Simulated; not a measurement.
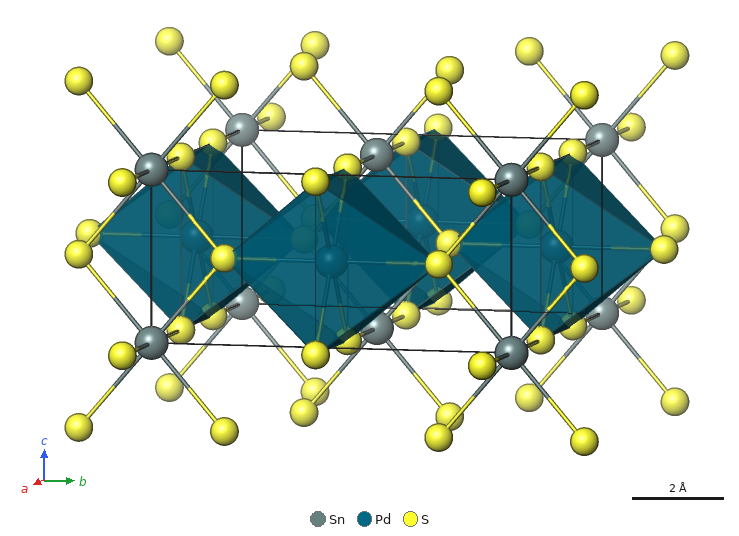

Shown here is a polyhedral view of the crystal, taken slightly off an axis. The conventional unit cell is outlined; an atom on or near a face, edge or corner is repeated at each equivalent position. Some atoms of the next cells are drawn as well. Cell: a = 8.17 Å, b = 8.21 Å, c = 3.85 Å, α = 90.00°, β = 90.00°, γ = 90.00°.

The cell started as a structure type filled with these elements by a generator (whether the compound takes this form wasn't checked). Earlier steps of the study may have refined or changed the cell and positions. A calculation with the program used it as input.

Q: Give a description of the structure.

A: The material is SnPdS4. The atoms follow space group Cmmm (No. 65); the Bravais lattice is base-centred orthorhombic. It has 12 atoms to the cell (2 Sn, 2 Pd, 8 S). The polyhedra are PdS6 octahedra; they share edges. About every Sn there are six S in a distorted octahedral arrangement at about 2.5 to 2.6 Å. Pd is coordinated by six S in a distorted octahedral arrangement at about 2.4 Å. S takes two kinds of site: 4j with two Sn and one Pd (about 2.5 Å to Sn, 2.4 Å to Pd); 4g with two Pd and one Sn (about 2.4 Å to Pd, 2.6 Å to Sn). The bonds build a three-dimensional framework.

Level of theory: DFT PBE, scalar-relativistic, plane waves, PAW. Settings were a kinetic-energy cutoff of 420 eV, k-points about 0.16 Å⁻¹ apart, Gaussian smearing of 0.1 eV, no spin polarisation.

Q: Does it come out as a metal, or with a gap?

A: A metal: bands cross the Fermi level.

Q: What are the atomic charges by Bader's partition?

A: Sn +1.52 e; Pd +0.55 e; S -0.59 to -0.44 e.

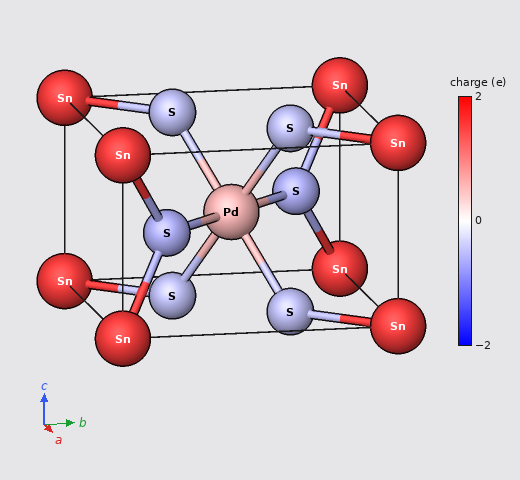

The atoms coloured by those charges. The run's cell of 6 atoms is drawn, so axes and origin can differ from the first picture.

Q: Is this the optimised geometry for these settings?

A: Yes. All forces vanish to within 0.01 eV/Å. The pressure is 0.0 GPa, close to zero.

The PBE single point behind this (6 atoms in its input) took 2.7 min (wall time) on one thread of Intel Xeon Platinum 8259CL (Skylake/Cascade Lake), with a peak memory of 1.1 GiB. Launch command: `dft run input.yaml --threads 1 --pin off --max-ram 2560MiB --backend cpu --events-out ev --progress --plain --runs-dir out`. The host was shared with other jobs. The program was a development build.
